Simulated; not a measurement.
# How the lattice of CsH takes up heat

CsH, cubic, space group Pm3̄m (No. 221), with a = 3.639 Å. The phonons behind the curve were computed with LDA by linear response on a 4 × 4 × 4 mesh of wavevectors, at the computed lattice constants.

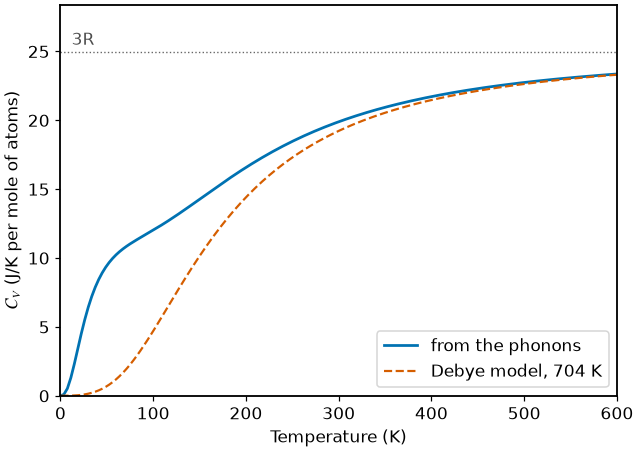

At 300 K the heat capacity is 19.9 J/K per mole of atoms, 80 % of the classical 3R = 24.9. It passes half of the classical value at 111 K. The highest phonon frequency is 722 cm⁻¹, which corresponds to 1039 K: far below that temperature the stiffest modes are hardly excited. The dashed line is a Debye model with 704 K, taken from the second moment of the spectrum. It departs most near 60 K, where it is 9.0 J/K lower than the sum over the computed modes. The calculation is harmonic and at constant volume, so a measured heat capacity at constant pressure lies somewhat higher at high temperature.

Whether CsH takes this structure at room conditions isn't tested here.

Cost of the run (DFPT phonons, LDA, CsH, 2 atoms, k-mesh 8×8×8, cutoff 420 eV, q-mesh 4×4×4): 61 s of wall time on 4 threads of Arm Neoverse V1, shared host.
